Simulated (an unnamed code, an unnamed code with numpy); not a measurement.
# Band extrema and thermoelectric coefficients of Ge (3C polytype, cell built by hand), part 2 of 2

How do electrons and holes move in Ge (3C polytype, cell built by hand)? Find the band edges, their curvature and the transport coefficients against doping.

unnamed code; DFT r2SCAN, scalar-relativistic, plane waves, PAW; PAW set soft_1.

So far, gap on the ground-state mesh (eV): step 2 (a first look on a coarse mesh) 0.449; step 3 (relaxing cell and atoms, k-mesh 10×10×10, smearing width 0.02 eV) 0.365; step 8 (k-mesh 10×10×10, smearing width 0.01 eV, other band count) 0.365.

## 9. Transport from the interpolated bands

Boltzmann transport with one relaxation time: doping only moves the chemical potential, and τ drops out of the Seebeck and Hall coefficients.

This step: DFT r2SCAN, scalar-relativistic, plane waves, PAW; PAW set soft_1 (unnamed code with numpy post-processing).

Numbers from this step:

```yaml
hole_density_of_states_mass_at_300_k: 0.689 m_e, all valleys
electron_density_of_states_mass_at_300_k: 0.0968 m_e, all valleys; rough where light
gap_used: 0.3647 eV
```

Rigid bands, constant relaxation time; rows that the mesh does not resolve are left out; x, y and z agree. Transport, by row, the first 40 of 42 rows:

| T (K) | doping (cm^-3, + holes) | mu - E_VBM (eV) | S x (uV/K) | sigma/tau x (1/(Ω m s)) | kappa_e/tau x (W/(m K s)) | S² sigma/tau x (W/(m K² s)) | R_H, B along z (cm³/C) | Lorenz number (1e-8 V²/K²) | conductivity mass (m_e) | minority/majority carriers | mean S with tau ~ 1/DOS (uV/K) |
| --- | --- | --- | --- | --- | --- | --- | --- | --- | --- | --- | --- |
| 300 | -1.00e21 | 0.9082 | -30.9 | 1.52e20 | 1.13e15 | 1.45e11 | -0.00554 | 2.49 | 0.186 | 7.90e-18 | 2.8 |
| 300 | -3.00e20 | 0.7024 | -37 | 5.98e19 | 4.33e14 | 8.17e10 | -0.0183 | 2.41 | 0.141 | 7.60e-14 | -14.1 |
| 300 | 1.00e17 | 0.1283 | 664.7 | 1.01e16 | 9.91e10 | 4.47e9 | 88.9 | 3.26 | 0.279 | 8.10e-4 | 515.1 |
| 300 | 1.00e18 | 0.0682 | 471.9 | 1.01e17 | 7.22e11 | 2.25e10 | 9 | 2.38 | 0.279 | 7.90e-6 | 396.1 |
| 300 | 3.00e18 | 0.0384 | 378.7 | 3.06e17 | 2.18e12 | 4.38e10 | 2.99 | 2.38 | 0.277 | 8.30e-7 | 303.1 |
| 300 | 1.00e19 | 0.0028 | 280.2 | 1.04e18 | 7.43e12 | 8.18e10 | 0.875 | 2.38 | 0.271 | 6.30e-8 | 203.4 |
| 300 | 3.00e19 | -0.0368 | 201.1 | 3.25e18 | 2.26e13 | 1.31e11 | 0.268 | 2.31 | 0.26 | 4.50e-9 | 125.9 |
| 300 | 1.00e20 | -0.0965 | 124 | 1.18e19 | 7.07e13 | 1.81e11 | 0.0693 | 2 | 0.239 | 1.40e-10 | 87.4 |
| 300 | 3.00e20 | -0.1929 | 55.6 | 3.61e19 | 2.39e14 | 1.11e11 | 0.0193 | 2.21 | 0.234 | 1.10e-12 | 40.2 |
| 300 | 1.00e21 | -0.412 | 23.5 | 1.01e20 | 7.36e14 | 5.55e10 | 0.00546 | 2.43 | 0.28 | 6.80e-17 | 8.4 |
| 600 | -1.00e21 | 0.8938 | -59.4 | 1.50e20 | 2.21e15 | 5.28e11 | -0.00552 | 2.46 | 0.188 | 1.40e-9 | 8.8 |
| 600 | -3.00e20 | 0.6878 | -81.9 | 5.79e19 | 8.22e14 | 3.88e11 | -0.0185 | 2.37 | 0.146 | 2.60e-7 | -27.7 |
| 600 | -1.00e20 | 0.5494 | -135.6 | 2.16e19 | 2.73e14 | 3.97e11 | -0.0575 | 2.11 | 0.13 | 1.10e-5 | -82.8 |
| 600 | -3.00e19 | 0.4518 | -217.8 | 6.93e18 | 8.36e13 | 3.29e11 | -0.202 | 2.01 | 0.122 | 2.50e-4 | -105.8 |
| 600 | -1.00e19 | 0.384 | -300.5 | 2.40e18 | 3.15e13 | 2.17e11 | -0.633 | 2.18 | 0.118 | 0.0027 | -132.1 |
| 600 | -3.00e18 | 0.3191 | -380.6 | 7.68e17 | 1.82e13 | 1.11e11 | -2.05 | 3.95 | - | 0.031 | -202.8 |
| 600 | -1.00e18 | 0.2708 | -377.3 | 3.34e17 | 2.47e13 | 4.76e10 | -4.29 | 12.3 | - | 0.2 | -263.7 |
| 600 | -1.00e17 | 0.2332 | -213.4 | 2.07e17 | 3.61e13 | 9.41e9 | -4.7 | 29.1 | - | 0.83 | -285.2 |
| 600 | 1.00e17 | 0.2238 | -138.8 | 1.93e17 | 3.83e13 | 3.72e9 | -4.05 | 33 | - | 0.84 | -280.3 |
| 600 | 1.00e18 | 0.1863 | 200.6 | 2.01e17 | 3.69e13 | 8.10e9 | 0.304 | 30.5 | - | 0.2 | -176.2 |
| 600 | 3.00e18 | 0.1386 | 399 | 3.74e17 | 2.26e13 | 5.95e10 | 1.72 | 10.1 | - | 0.032 | 126.4 |
| 600 | 1.00e19 | 0.0755 | 367 | 1.14e18 | 1.84e13 | 1.54e11 | 0.685 | 2.69 | 0.247 | 0.0029 | 273 |
| 600 | 3.00e19 | 0.0123 | 281.6 | 3.44e18 | 3.92e13 | 2.73e11 | 0.228 | 1.9 | 0.246 | 2.80e-4 | 219.9 |
| 600 | 1.00e20 | -0.0708 | 184.5 | 1.17e19 | 1.27e14 | 3.98e11 | 0.0644 | 1.82 | 0.241 | 1.70e-5 | 142.2 |
| 600 | 3.00e20 | -0.1825 | 102.6 | 3.48e19 | 4.16e14 | 3.66e11 | 0.0196 | 1.99 | 0.243 | 6.60e-7 | 73.4 |
| 600 | 1.00e21 | -0.405 | 49.6 | 1.00e20 | 1.41e15 | 2.46e11 | 0.00534 | 2.35 | 0.282 | 2.70e-9 | 21.3 |
| 900 | -1.00e21 | 0.8709 | -88 | 1.45e20 | 3.19e15 | 1.12e12 | -0.00556 | 2.45 | 0.195 | 1.20e-6 | 1.2 |
| 900 | -3.00e20 | 0.66 | -125.1 | 5.47e19 | 1.17e15 | 8.55e11 | -0.0188 | 2.37 | 0.155 | 6.20e-5 | -48.5 |
| 900 | -1.00e20 | 0.5142 | -187.3 | 2.03e19 | 4.07e14 | 7.11e11 | -0.0578 | 2.23 | 0.139 | 0.0012 | -114.4 |
| 900 | -3.00e19 | 0.396 | -266.9 | 6.56e18 | 1.73e14 | 4.67e11 | -0.191 | 2.93 | 0.131 | 0.018 | -174.3 |
| 900 | -1.00e19 | 0.3133 | -291.1 | 2.70e18 | 1.83e14 | 2.29e11 | -0.438 | 7.53 | - | 0.14 | -211.4 |
| 900 | -3.00e18 | 0.2616 | -212.6 | 1.69e18 | 2.48e14 | 7.66e10 | -0.534 | 16.3 | - | 0.51 | -210.1 |
| 900 | -1.00e18 | 0.244 | -154.6 | 1.52e18 | 2.71e14 | 3.63e10 | -0.484 | 19.8 | - | 0.8 | -195.5 |
| 900 | -1.00e17 | 0.2359 | -122.5 | 1.46e18 | 2.79e14 | 2.20e10 | -0.441 | 21.2 | - | 0.98 | -185.2 |
| 900 | 1.00e17 | 0.2341 | -115 | 1.46e18 | 2.81e14 | 1.92e10 | -0.43 | 21.4 | - | 0.98 | -182.6 |
| 900 | 1.00e18 | 0.2261 | -79.7 | 1.42e18 | 2.87e14 | 9.00e9 | -0.372 | 22.5 | - | 0.8 | -170 |
| 900 | 3.00e18 | 0.2086 | 2.3 | 1.39e18 | 2.92e14 | 7070000 | -0.218 | 23.4 | - | 0.51 | -136.4 |
| 900 | 1.00e19 | 0.1577 | 209.1 | 1.68e18 | 2.47e14 | 7.36e10 | 0.168 | 16.3 | - | 0.14 | 8.9 |
| 900 | 3.00e19 | 0.078 | 292 | 3.61e18 | 1.55e14 | 3.08e11 | 0.18 | 4.76 | 0.239 | 0.019 | 189.4 |
| 900 | 1.00e20 | -0.0308 | 223.8 | 1.14e19 | 2.08e14 | 5.73e11 | 0.0608 | 2.02 | 0.247 | 0.0015 | 173.1 |

Mean of the diagonal. Seebeck coefficient against p-type doping:

| p-type doping (cm^-3) | 300 K (μV/K) | 600 K (μV/K) | 900 K (μV/K) |
| --- | --- | --- | --- |
| 1.0e17 | 665 | -139 | -115 |
| 1.0e18 | 472 | 201 | -79.7 |
| 3.0e18 | 379 | 399 | 2.3 |
| 1.0e19 | 280 | 367 | 209 |
| 3.0e19 | 201 | 282 | 292 |
| 1.0e20 | 124 | 184 | 224 |
| 3.0e20 | 55.6 | 103 | 141 |
| 1.0e21 | 23.5 | 49.6 | 74.1 |

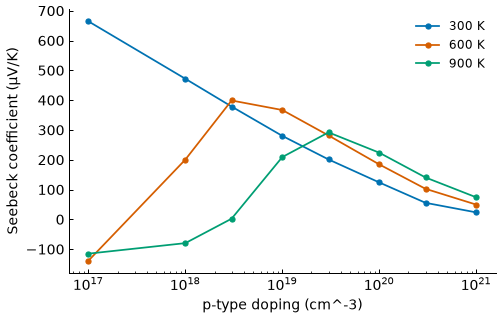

Seebeck coefficient, plotted against p-type doping.

Table of density of states by energy, zero at the valence-band maximum; read off at these points:

| energy (eV) | density of states (states/eV/cell) |
| --- | --- |
| -1.500 | 1.1 |
| -1.250 | 0.644 |
| -1.000 | 0.471 |
| -0.750 | 0.304 |
| -0.500 | 0.219 |
| -0.250 | 0.121 |
| 0.000 | 0.008 |
| 0.250 | 0 |
| 0.500 | 0.039 |
| 0.750 | 0.103 |
| 1.000 | 0.344 |
| 1.250 | 0.67 |
| 1.500 | 1.01 |
| 1.560 | 1.10 |
| 1.750 | 1.28 |

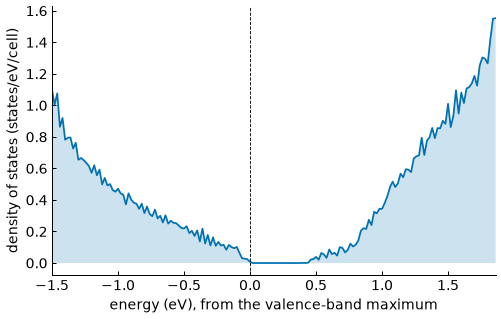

Density of states against energy.

The hot, lightly doped rows show conduction by both carriers. Its onset is set by the gap, which a semilocal level does not get right.

Settings: bands on 18×18×18 points, 1247 star functions (5 a point), sums on 108×108×108; no shift of the gap.

The thermal density-of-states mass of electrons, 0.097 mₑ, differs from 0.017 mₑ from the curvature and the valley count: further valleys within a few kT add their states.

## 10. Outcome

| Item | Value |
| --- | --- |
| gap | 0.365 eV, direct |
| valence-band maximum | Γ |
| conduction-band minimum | Γ |
| electron masses (mₑ) | 0.0174, 0.0174, 0.0174 |
| hole masses along [100], from the top branch down (mₑ) | 0.212, 0.212, 0.0172 |
| hole masses along [111], from the top branch down (mₑ) | 0.498, 0.498, 0.0158 |
| Seebeck coefficient at 300 K, p-type 1e19 cm⁻³ (x, y, z) | 280, 280, 280 µV/K |

Ge (3C polytype, cell built by hand) has a direct gap of 0.36 eV at this level, from Γ to Γ, with conductivity masses of 0.017 mₑ (from the curvature) for electrons and 0.28 mₑ (thermal average) for holes. The conduction valley is nearly isotropic. It turns non-parabolic quickly (2.7 per eV), so the mass rises with filling. A second conduction valley lies only 0.074 eV higher and fills at high doping or temperature. The valence top is 3-fold degenerate, so holes have several branches whose masses depend on direction. Spin–orbit coupling, left out here, would split a branch off, which lowers the hole density of states and the p-type Seebeck coefficient. At low doping and high temperature, carriers excited across this gap cut the Seebeck coefficient and raise the Lorenz number. In a two-band k·p picture mₑ/m* = 1 + E_P/E_g, which gives a Kane energy of 21 eV: the mass scales with the gap, so a level that opens the gap makes the electrons heavier. Between 1e17 and 1e18 cm⁻³ the Seebeck coefficient of holes falls by 193 µV/K, the (k/e) ln 10 = 198 µV/K a decade of a non-degenerate gas. At 300 K and 1e18 cm⁻³ the holes give a Lorenz number of 2.38e-8 V²/K², against 1.86e-8 for one parabolic band: non-parabolic or further bands raise it, and so does an edge that the interpolation resolves poorly, so the value is rough. Semilocal functionals usually give gaps that are too small, and light masses that are too light along with them. Spin–orbit coupling is left out, which can shift and split bands of the heavier elements. The PAW files were made for PBE, whichever functional acts on the valence electrons. The cell was built by hand with ideal stacking and relaxed free-standing, without a substrate.

Comparison with the measured values:

| quantity | measured | r2SCAN |
| --- | --- | --- |
| lattice constant a (Å) | 5.657 | 5.673 (+0.3 %) |
| band gap (direct gap) (eV) | 0.807 | 0.36 (-0.44 eV) |

Measured values from pmc:5171917 (2016) and arxiv:2109.02782 (2021).

How well it matches: The lattice constant a is off by +0.3 %: good agreement. The band gap is off by -0.44 eV: a clear miss. Local and semilocal functionals usually give gaps below the measured ones. An optical gap can lie under the band gap by the exciton's binding. Zero-point and thermal motion shift the measured gap. The grades are ours: good and fair within 0.7 and 1.5 % for the lattice constant a. Zero-point motion and thermal expansion are not in the computed lattice constants.

Measured cost of this study's runs, whether or not they are used above (unnamed code, r2SCAN, Ge, 2 atoms, cutoff 500 eV), all on 4 threads of Intel Xeon at 2.50GHz (Skylake/Cascade Lake), shared host:

| run | k-mesh | dense mesh | runs | wall time |
| --- | --- | --- | --- | --- |
| SCF | 6×6×6 | – | 1 | 1.7 s |
| cell relaxation | 10×10×10 | – | 2 | 6.1 to 10 s each |
| SCF, dense-mesh levels and bands, from a saved state | 10×10×10 | 18×18×18 | 1 | 7.7 s |
| SCF and states at listed k-points, from a saved state | 10×10×10 | – | 3 | 3.2 to 7.6 s each |

Each time is that of one step. Some steps read the files of earlier runs, which need not all be listed here.

[Launcher and loader lines and one remark on files are left out of these logs.]

[Logs are printed without paths, hosts, clocks, repeated set-up lines and the standing remarks that a program may print on its own settings, such as how far it seeks lower states.]

[Hosts, paths, dates, database ids (printed as entryN), source tags and the programs' standing remarks are cut or masked in the printed files.]
